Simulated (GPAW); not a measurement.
# X-ray absorption near the F K edge of ScF₃

ScF₃ (space group Pm3̄m, No. 221), with a = 4.012 Å. The absorbing F atom has two Sc at 2.01 Å as nearest neighbours. GPAW gave the spectrum, with LDA and dipole transitions into the empty bands. One of the 8 atoms of the repeated cell carries a full core hole. Each line is drawn as a Gaussian of 0.9 eV full width that widens to 3.5 eV at 25 eV.

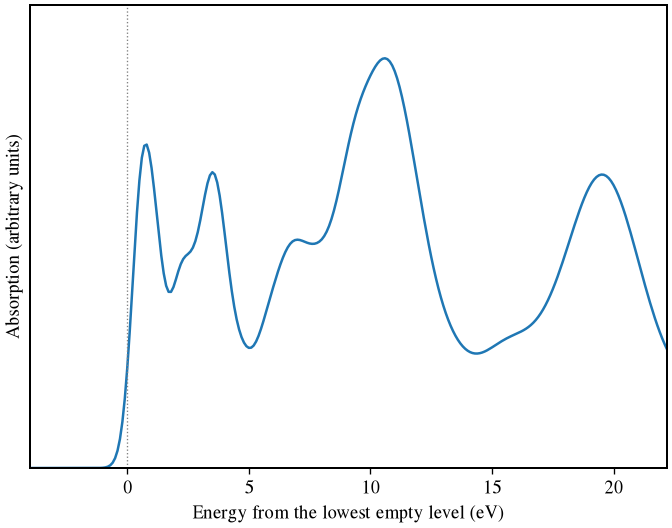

The curve maps the empty p states around the F atom, as the electron comes from a 1s level. The curve peaks 10.6 eV above the lowest empty level, with others at 0.8 eV, 3.5 eV, 7.0 eV and 19.5 eV (79 %, 72 %, 56 % and 72 % of its height). It climbs through half its greatest height at 0.3 eV. The cell is small for a core hole: its images are 5.7 Å away.

Values given without a source come from calculations.

Measured cost of the runs behind these results (GPAW, LDA, ScF3, cutoff 500 eV), all on 4 MPI ranks of Intel Xeon Platinum 8488C (Sapphire Rapids), shared host:

| run | atoms | k-mesh | spectrum's k-mesh | empty bands | core hole | wall time |
| --- | --- | --- | --- | --- | --- | --- |
| SCF | 4 | 6×6×6 | – | – | – | 8.4 s |
| core-level spectrum | 8 | 5×5×5 | 6×6×6 | 90 | FCH | 54 s |
